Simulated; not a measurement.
# TiAl: two normal modes frozen in, part 2 of 3

A grid of calculations on TiAl (P4/mmm, No. 123; 2 atoms in the cell), to see where the energy is lowest and how it rises around there.

DFT PBE, scalar-relativistic, plane waves, PAW. Earlier steps stand in the parts before.

## 4. Reference run

input.yaml

```yaml
crystal:
  lattice:
    - [2.8217852552, 0.0, 0.0]
    - [0.0, 2.8217852552, 0.0]
    - [0.0, 0.0, 4.0766621385]
  atoms:
    - { symbol: Ti, position: [0.0, 0.0, 0.0] }
    - { symbol: Al, position: [0.5, 0.5, 0.5] }
basis:
  ecutwfc: 520.0
kpoints:
  mp_grid: { grid: [16, 16, 12] }
hamiltonian:
  xc: pbe
  pseudopotentials: { kind: paw, paw: { folder: soft_1 } }
scf:
  occupations: { method: gaussian, width: 0.15 }
output:
  forces: true
  stress: true
  eigenvalues: true
  write_density: true
  write_potential: true
  elf: true
  volumetric_format: npy
```

Launch:

```sh
> dft run input.yaml --threads 1 --pin off --max-ram 2048MiB --backend cpu --events-out ev --progress --plain --runs-dir out
```

Output, shortened:

```text
Warning: RAYON_NUM_THREADS=1 ignored (pool sized by the plan → 1); use --threads N
[...]
Pseudopotentials: kind: paw
Pseudopotential: Ti, paw, valence charge 12, recommended cutoff 420 eV (normal), <dir>
Pseudopotential: Al, paw, valence charge 3, recommended cutoff 420 eV (normal), <dir>
Functional definition: PBE
[...]
Crystal: 2 atoms, lattice volume = 32.460 Å³
[...]
  atom   1  Ti    -0.00000000     0.00000000     0.00000000
  atom   2  Al     0.00000000     0.00000000     0.00000000
[...]
--- Stress (GPa, compression-positive) ---
        0.083022       0.000000       0.000000
        0.000000       0.083022       0.000000
        0.000000       0.000000      -0.105718
  P = ⅓ Tr σ = 0.0201 GPa (0.201 kbar)
--- Band table (eV; the first three rows and the last of 315) ---
  k-point 0: bands = ["-45.6769", "-22.0793", "-21.6424", "-21.6424", "1.8912", "9.0509", "10.0745", "10.5329", "13.0851", "13.0851", "14.2294", "17.0572"]
[...]
```

Run time: 6.1 s. Hardware: 1 thread of Intel Xeon 6975P-C (Granite Rapids), shared host; peak memory 0.48 GiB.

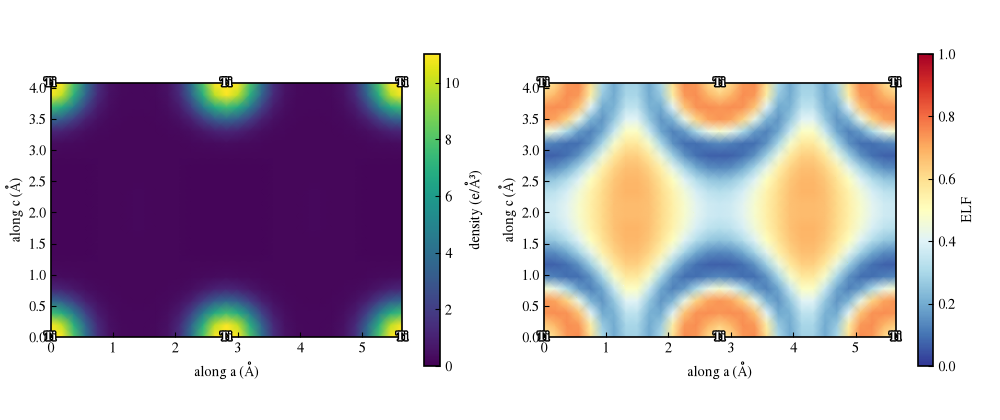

Density (left) and ELF (right) in a lattice plane of the grid's cell (edges 2.82 and 4.08 Å, at 0.000 of the third edge), which holds Ti. Only atoms in the plane are labelled; the density scale stops at 11.02 e/Å³. Both are smooth fields of the valence electrons: close to the nuclei they are not physical.

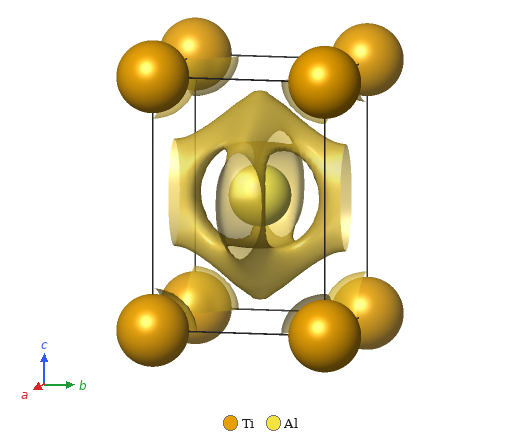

Surface of ELF = 0.64, drawn in one cell.

The highest ELF values outside the cores: 0.77 beside Al, off the lines to its neighbours, 1.3 Å from Al; 0.70 on the Al–Al line, 1.2 Å from Al; 0.55 between the atoms, 1.9 Å from Ti.

## 5. Harmonic modes of this cell

input.yaml, as its differences from that of step 4:

```diff
@@ -18,8 +18,8 @@
 output:
-  forces: true
-  stress: true
   eigenvalues: true
-  write_density: true
-  write_potential: true
-  elf: true
-  volumetric_format: npy
+phonons:
+  method: fd
+  supercell: [1, 1, 1]
+  amplitude: 0.02
+  eigenvectors: true
+  dielectric: false
```

Launch:

```sh
> dft run input.yaml --threads 1 --pin off --max-ram 2048MiB --backend cpu --events-out ev --progress --plain --runs-dir out
```

Output, shortened:

```text
Warning: RAYON_NUM_THREADS=1 ignored (pool sized by the plan → 1); use --threads N
[...]
[... 4 set-up lines as earlier in the session ...]
[...]
Crystal: 2 atoms, lattice volume = 32.460 Å³
[...]
  ASR residual: 1.828e-4 → 0.000e0 eV/Å²; symmetrization residual: 9.807e-5 eV/Å²
  largest component of a force at the reference: 7.4e-32 eV/Å
  ASR residual per site (eV/Å²): 1.83e-4 1.81e-4
  Γ frequencies (cm⁻¹): 0.00 0.00 0.00 262.19 262.19 300.71
  density of states and harmonic sums: on the 22×22×15 q-mesh, interpolated from the force constants of a 1×1×1 supercell (no non-analytic term)
  largest difference from the sums on the solved wave vectors: F 4.53e-1 eV, S 7.11e-4 and C_V 2.58e-4 eV/K
[...]
```

Wall time 37 s (1 thread of Intel Xeon 6975P-C (Granite Rapids), shared host); peak memory 0.91 GiB.

Wavenumbers in cm⁻¹, from the file of eigenvectors (i: imaginary; no LO–TO term): 1: 0, 2: 0, 3: 0, 4: 262, 5: 262, 6: 301. Three modes near zero are the rigid translations.

## 6. The grid

The energy is mapped over two normal modes frozen in (zone-centre modes of the cell shown).

The axes are (1) amplitude of mode 4 (262 cm⁻¹), largest displacement: 9 values from −0.168 Å; (2) amplitude of mode 6 (301 cm⁻¹), largest displacement: 9 values from −0.146 Å.

Nothing else is relaxed (the cell and all other modes fixed). Energies count from the relaxed high-symmetry cell. Points are written as (first, second).

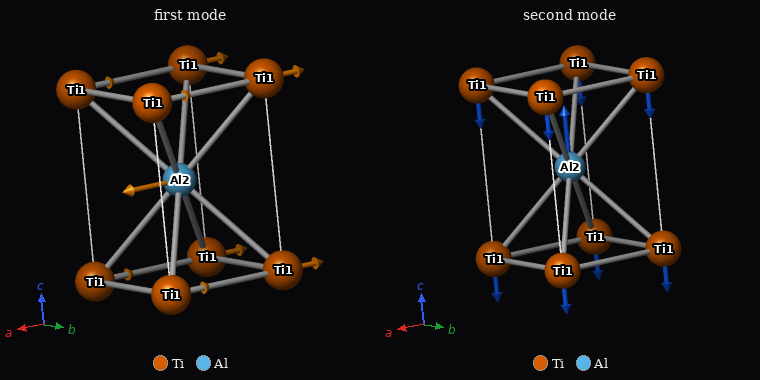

The reference structure; its two panels give the patterns of the first and the second mode as arrows.

The patterns, per unit of each coordinate (Å):

```csv
atom,x1,y1,z1,x2,y2,z2
Ti1,-0.564,0.000,0.000,0.000,0.000,-0.564
Al2,1.000,0.000,0.000,0.000,0.000,1.000
```

Below, 8 of the grid's runs; all are launched alike.

## 7. Point (−0.084 Å, 0.000 Å)

input.yaml

```yaml
crystal:
  lattice:
    - [2.8217852552, 0.0, 0.0]
    - [0.0, 2.8217852552, 0.0]
    - [0.0, 0.0, 4.0766621385]
  atoms:
    - { symbol: Ti, position: [0.0167797631, 0.0, 0.0] }
    - { symbol: Al, position: [0.4702316114, 0.5, 0.5] }
basis:
  ecutwfc: 520.0
kpoints:
  mp_grid: { grid: [16, 16, 12] }
hamiltonian:
  xc: pbe
  pseudopotentials: { kind: paw, paw: { folder: soft_1 } }
scf:
  occupations: { method: gaussian, width: 0.15 }
output:
  forces: true
  stress: true
  eigenvalues: true
  write_density: true
  write_potential: true
  elf: true
  volumetric_format: npy
```

Launch:

```sh
> dft run input.yaml --threads 1 --pin off --max-ram 2048MiB --backend cpu --events-out ev --progress --plain --runs-dir out
```

Output, shortened:

```text
Warning: RAYON_NUM_THREADS=1 ignored (pool sized by the plan → 1); use --threads N
[...]
[... 4 set-up lines as earlier in the session ...]
[...]
Crystal: 2 atoms, lattice volume = 32.460 Å³
[...]
  atom   1  Ti    -0.56729688     0.00000000     0.00000000
  atom   2  Al     0.56728637     0.00000000     0.00000000
[...]
--- Stress (GPa, compression-positive) ---
        0.135534       0.000000       0.000000
        0.000000       0.399228       0.000000
        0.000000       0.000000       0.781901
  P = ⅓ Tr σ = 0.4389 GPa (4.389 kbar)
--- Band table (eV; the first three rows and the last of 567) ---
  k-point 0: bands = ["-45.6744", "-22.0771", "-21.6413", "-21.6410", "1.8915", "9.0480", "10.0708", "10.5290", "13.0763", "13.0999", "14.2293", "17.0338"]
[...]
```

Run time: 17 s. Hardware: 1 thread of Intel Xeon 6975P-C (Granite Rapids), shared host; peak memory 0.68 GiB.

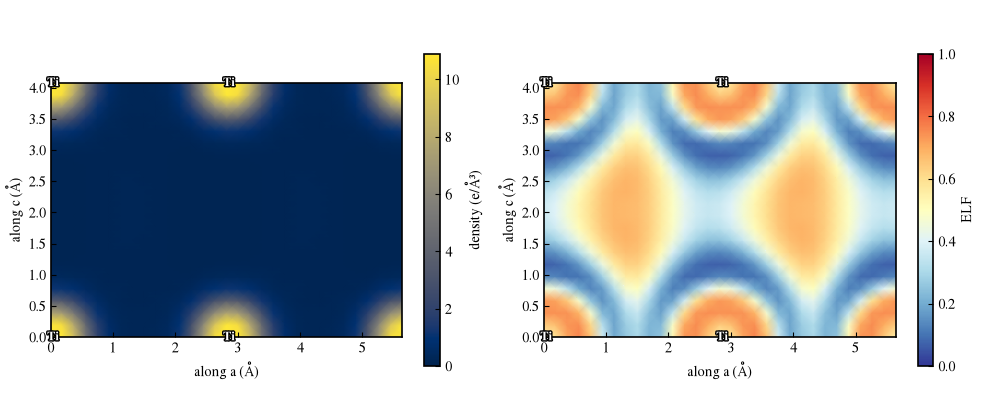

Density (left) and ELF (right) in a lattice plane of the grid's cell (edges 2.82 and 4.08 Å, at 0.000 of the third edge), which holds Ti. Only atoms in the plane are labelled; the density scale stops at 10.89 e/Å³. Both are smooth fields of the valence electrons: close to the nuclei they are not physical.

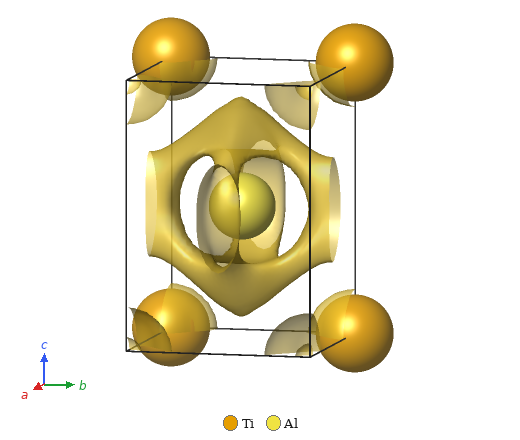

Surface of ELF = 0.65, drawn in one cell.

Maxima of ELF outside the ion cores: 0.77 beside Al, off the lines to its neighbours, 1.3 Å from Al; 0.71 on the Al–Al line, 1.2 Å from Al.

That is 37 meV from the zero.

## 8. Grid point (−0.168 Å, −0.036 Å)

input.yaml, as its differences from that of step 7:

```diff
@@ -6,4 +6,4 @@
   atoms:
-    - { symbol: Ti, position: [0.0167797631, 0.0, 0.0] }
-    - { symbol: Al, position: [0.4702316114, 0.5, 0.5] }
+    - { symbol: Ti, position: [0.0335595262, 0.0, 0.0050468296] }
+    - { symbol: Al, position: [0.4404632228, 0.5, 0.4910465968] }
 basis:
@@ -21,5 +21 @@
   eigenvalues: true
-  write_density: true
-  write_potential: true
-  elf: true
-  volumetric_format: npy
```

Launch:

```sh
> dft run input.yaml --threads 1 --pin off --max-ram 2048MiB --backend cpu --events-out ev --progress --plain --runs-dir out
```

Output, shortened:

```text
[...]
SCF converged after 8 iterations
Free energy (F): -3037.836596 eV
[...]
E sigma→0 (E₀):  -3037.825981 eV
Entropy (-TS):   -0.021231 eV (-10.615 meV/atom)
Fermi energy:    10.898656 eV
[...]
--- Forces (eV/Å), atoms counted from 1 ---
  atom   1  Ti    -1.11007140     0.00000000    -0.37284396
  atom   2  Al     1.11006263     0.00000000     0.37283339
[...]
--- Stress (GPa, compression-positive) ---
        0.356551       0.000000       1.186187
        0.000000       1.493555       0.000000
        1.186187       0.000000       3.598445
  P = ⅓ Tr σ = 1.8162 GPa (18.162 kbar)
--- Band table (eV; the first three rows and the last of 882) ---
  k-point 0: bands = ["-45.6648", "-22.0692", "-21.6361", "-21.6354", "1.8933", "9.0301", "10.0578", "10.5324", "13.0483", "13.1378", "14.2292", "16.9681"]
[...]
```

It took 20 s on 1 thread of Intel Xeon 6975P-C (Granite Rapids), shared host; peak memory 0.88 GiB.

On the map this point reads 158 meV.

## 9. Point (−0.084 Å, −0.036 Å)

input.yaml, as its differences from that of step 8:

```diff
@@ -6,4 +6,4 @@
   atoms:
-    - { symbol: Ti, position: [0.0335595262, 0.0, 0.0050468296] }
-    - { symbol: Al, position: [0.4404632228, 0.5, 0.4910465968] }
+    - { symbol: Ti, position: [0.0167797631, 0.0, 0.0050468296] }
+    - { symbol: Al, position: [0.4702316114, 0.5, 0.4910465968] }
 basis:
```

Launch:

```sh
> dft run input.yaml --threads 1 --pin off --max-ram 2048MiB --backend cpu --events-out ev --progress --plain --runs-dir out
```

Output, shortened:

```text
[...]
SCF converged after 8 iterations
Free energy (F): -3037.947635 eV
[...]
E sigma→0 (E₀):  -3037.937300 eV
Entropy (-TS):   -0.020669 eV (-10.334 meV/atom)
Fermi energy:    10.915801 eV
[...]
--- Forces (eV/Å), atoms counted from 1 ---
  atom   1  Ti    -0.57210673     0.00000000    -0.33944446
  atom   2  Al     0.57210185     0.00000000     0.33943284
[...]
--- Stress (GPa, compression-positive) ---
        0.272876       0.000000       0.606487
        0.000000       0.543161       0.000000
        0.606487       0.000000       0.956974
  P = ⅓ Tr σ = 0.5910 GPa (5.910 kbar)
--- Band table (eV; the first three rows and the last of 882) ---
  k-point 0: bands = ["-45.6729", "-22.0759", "-21.6402", "-21.6400", "1.8925", "9.0382", "10.0680", "10.5422", "13.0741", "13.0977", "14.2285", "17.0299"]
[...]
```

Wall time 21 s (1 thread of Intel Xeon 6975P-C (Granite Rapids), shared host); peak memory 0.88 GiB.

Energy on the map's scale: 47 meV.

## 10. Point (0.000 Å, −0.036 Å)

input.yaml, as its differences from that of step 9:

```diff
@@ -6,4 +6,4 @@
   atoms:
-    - { symbol: Ti, position: [0.0167797631, 0.0, 0.0050468296] }
-    - { symbol: Al, position: [0.4702316114, 0.5, 0.4910465968] }
+    - { symbol: Ti, position: [0.0, 0.0, 0.0050468296] }
+    - { symbol: Al, position: [0.5, 0.5, 0.4910465968] }
 basis:
@@ -21 +21,5 @@
   eigenvalues: true
+  write_density: true
+  write_potential: true
+  elf: true
+  volumetric_format: npy
```

Launch:

```sh
> dft run input.yaml --threads 1 --pin off --max-ram 2048MiB --backend cpu --events-out ev --progress --plain --runs-dir out
```

Output, shortened:

```text
[...]
SCF converged after 8 iterations
Free energy (F): -3037.985389 eV
[...]
E sigma→0 (E₀):  -3037.975147 eV
Entropy (-TS):   -0.020482 eV (-10.241 meV/atom)
Fermi energy:    10.922335 eV
[...]
--- Forces (eV/Å), atoms counted from 1 ---
  atom   1  Ti     0.00000000     0.00000000    -0.32828260
  atom   2  Al    -0.00000000     0.00000000     0.32827147
[...]
--- Stress (GPa, compression-positive) ---
        0.221724       0.000000      -0.000000
        0.000000       0.221724       0.000000
       -0.000000       0.000000       0.065875
  P = ⅓ Tr σ = 0.1698 GPa (1.698 kbar)
--- Band table (eV; the first three rows and the last of 315) ---
  k-point 0: bands = ["-45.6755", "-22.0781", "-21.6414", "-21.6414", "1.8921", "9.0410", "10.0718", "10.5461", "13.0829", "13.0829", "14.2285", "17.0530"]
[...]
```

Run time: 9.5 s. Hardware: 1 thread of Intel Xeon 6975P-C (Granite Rapids), shared host; peak memory 0.5 GiB.

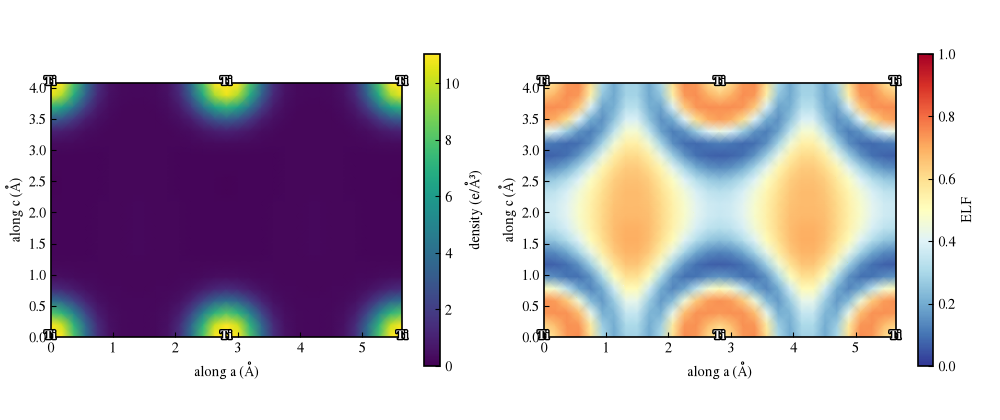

Density (left) and ELF (right) in a lattice plane of the grid's cell (edges 2.82 and 4.08 Å, at 0.000 of the third edge), which holds Ti. Only atoms in the plane are labelled; the density scale stops at 11.04 e/Å³. Both are smooth fields of the valence electrons: close to the nuclei they are not physical.

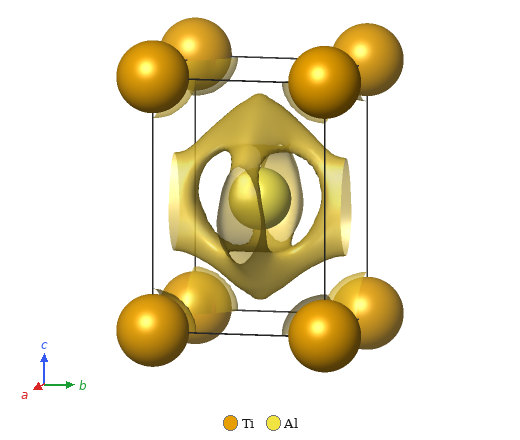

Surface of ELF = 0.65, drawn in one cell.

The highest ELF values outside the cores: 0.77 beside Al, off the lines to its neighbours, 1.3 Å from Al; 0.71 on the Al–Al line, 1.2 Å from Al.

Energy on the map's scale: 9 meV.

## 11. Point (−0.042 Å, 0.000 Å)

input.yaml, as its differences from that of step 10:

```diff
@@ -6,4 +6,4 @@
   atoms:
-    - { symbol: Ti, position: [0.0, 0.0, 0.0050468296] }
-    - { symbol: Al, position: [0.5, 0.5, 0.4910465968] }
+    - { symbol: Ti, position: [0.0083898816, 0.0, 0.0] }
+    - { symbol: Al, position: [0.4851158057, 0.5, 0.5] }
 basis:
@@ -21,5 +21 @@
   eigenvalues: true
-  write_density: true
-  write_potential: true
-  elf: true
-  volumetric_format: npy
```

Launch:

```sh
> dft run input.yaml --threads 1 --pin off --max-ram 2048MiB --backend cpu --events-out ev --progress --plain --runs-dir out
```

Output, shortened:

```text
Warning: RAYON_NUM_THREADS=1 ignored (pool sized by the plan → 1); use --threads N
[...]
[... 4 set-up lines as earlier in the session ...]
[...]
Crystal: 2 atoms, lattice volume = 32.460 Å³
[...]
  atom   1  Ti    -0.28568568     0.00000000     0.00000000
  atom   2  Al     0.28567846     0.00000000     0.00000000
[...]
--- Stress (GPa, compression-positive) ---
        0.097391       0.000000       0.000000
        0.000000       0.162269       0.000000
        0.000000       0.000000       0.116489
  P = ⅓ Tr σ = 0.1254 GPa (1.254 kbar)
--- Band table (eV; the first three rows and the last of 567) ---
  k-point 0: bands = ["-45.6763", "-22.0788", "-21.6421", "-21.6420", "1.8913", "9.0501", "10.0736", "10.5319", "13.0829", "13.0888", "14.2294", "17.0512"]
[...]
```

It took 12 s on 1 thread of Intel Xeon 6975P-C (Granite Rapids), shared host; peak memory 0.66 GiB.

Energy on the map's scale: 9 meV.

## 12. Point (−0.126 Å, 0.000 Å)

input.yaml, as its differences from that of step 11:

```diff
@@ -6,4 +6,4 @@
   atoms:
-    - { symbol: Ti, position: [0.0083898816, 0.0, 0.0] }
-    - { symbol: Al, position: [0.4851158057, 0.5, 0.5] }
+    - { symbol: Ti, position: [0.0251696447, 0.0, 0.0] }
+    - { symbol: Al, position: [0.4553474171, 0.5, 0.5] }
 basis:
```

Launch:

```sh
> dft run input.yaml --threads 1 --pin off --max-ram 2048MiB --backend cpu --events-out ev --progress --plain --runs-dir out
```

Output, shortened:

```text
[...]
SCF converged after 7 iterations
Free energy (F): -3037.911027 eV
[...]
E sigma→0 (E₀):  -3037.900569 eV
Entropy (-TS):   -0.020915 eV (-10.458 meV/atom)
Fermi energy:    10.908578 eV
[...]
--- Forces (eV/Å), atoms counted from 1 ---
  atom   1  Ti    -0.84030114     0.00000000     0.00000000
  atom   2  Al     0.84028465     0.00000000     0.00000000
[...]
--- Stress (GPa, compression-positive) ---
        0.182586       0.000000       0.000000
        0.000000       0.791306       0.000000
        0.000000       0.000000       1.887038
  P = ⅓ Tr σ = 0.9536 GPa (9.536 kbar)
--- Band table (eV; the first three rows and the last of 567) ---
  k-point 0: bands = ["-45.6710", "-22.0742", "-21.6396", "-21.6391", "1.8919", "9.0446", "10.0664", "10.5246", "13.0657", "13.1174", "14.2295", "17.0065"]
[...]
```

Run time: 12 s. Hardware: 1 thread of Intel Xeon 6975P-C (Granite Rapids), shared host; peak memory 0.69 GiB.

That is 84 meV from the zero.

## 13. Grid point (−0.126 Å, −0.036 Å)

input.yaml, as its differences from that of step 12:

```diff
@@ -6,4 +6,4 @@
   atoms:
-    - { symbol: Ti, position: [0.0251696447, 0.0, 0.0] }
-    - { symbol: Al, position: [0.4553474171, 0.5, 0.5] }
+    - { symbol: Ti, position: [0.0251696447, 0.0, 0.0050468296] }
+    - { symbol: Al, position: [0.4553474171, 0.5, 0.4910465968] }
 basis:
```

Launch:

```sh
> dft run input.yaml --threads 1 --pin off --max-ram 2048MiB --backend cpu --events-out ev --progress --plain --runs-dir out
```

Output, shortened:

```text
Warning: RAYON_NUM_THREADS=1 ignored (pool sized by the plan → 1); use --threads N
[...]
[... 4 set-up lines as earlier in the session ...]
[...]
Crystal: 2 atoms, lattice volume = 32.460 Å³
[...]
  atom   1  Ti    -0.84751363     0.00000000    -0.35328743
  atom   2  Al     0.84750721     0.00000000     0.35327600
[...]
--- Stress (GPa, compression-positive) ---
        0.318784       0.000000       0.901234
        0.000000       0.941822       0.000000
        0.901234       0.000000       2.065303
  P = ⅓ Tr σ = 1.1086 GPa (11.086 kbar)
--- Band table (eV; the first three rows and the last of 882) ---
  k-point 0: bands = ["-45.6695", "-22.0730", "-21.6385", "-21.6380", "1.8929", "9.0348", "10.0637", "10.5377", "13.0633", "13.1152", "14.2287", "17.0028"]
[...]
```

Wall time 20 s (1 thread of Intel Xeon 6975P-C (Granite Rapids), shared host); peak memory 0.88 GiB.

That is 94 meV from the zero.

## 14. Grid point (−0.042 Å, −0.036 Å)

input.yaml, as its differences from that of step 13:

```diff
@@ -6,4 +6,4 @@
   atoms:
-    - { symbol: Ti, position: [0.0251696447, 0.0, 0.0050468296] }
-    - { symbol: Al, position: [0.4553474171, 0.5, 0.4910465968] }
+    - { symbol: Ti, position: [0.0083898816, 0.0, 0.0050468296] }
+    - { symbol: Al, position: [0.4851158057, 0.5, 0.4910465968] }
 basis:
```

Launch:

```sh
> dft run input.yaml --threads 1 --pin off --max-ram 2048MiB --backend cpu --events-out ev --progress --plain --runs-dir out
```

Output, shortened:

```text
Warning: RAYON_NUM_THREADS=1 ignored (pool sized by the plan → 1); use --threads N
[...]
[... 4 set-up lines as earlier in the session ...]
[...]
Crystal: 2 atoms, lattice volume = 32.460 Å³
[...]
  atom   1  Ti    -0.28812474     0.00000000    -0.33109319
  atom   2  Al     0.28812185     0.00000000     0.33108157
[...]
--- Stress (GPa, compression-positive) ---
        0.235784       0.000000       0.304970
        0.000000       0.302279       0.000000
        0.304970       0.000000       0.288937
  P = ⅓ Tr σ = 0.2757 GPa (2.757 kbar)
--- Band table (eV; the first three rows and the last of 882) ---
  k-point 0: bands = ["-45.6748", "-22.0775", "-21.6411", "-21.6410", "1.8922", "9.0403", "10.0708", "10.5451", "13.0807", "13.0867", "14.2284", "17.0471"]
[...]
```

Wall time 22 s (1 thread of Intel Xeon 6975P-C (Granite Rapids), shared host); peak memory 0.88 GiB.

On the map this point reads 19 meV.

(Part 2 of 3 ends here.)
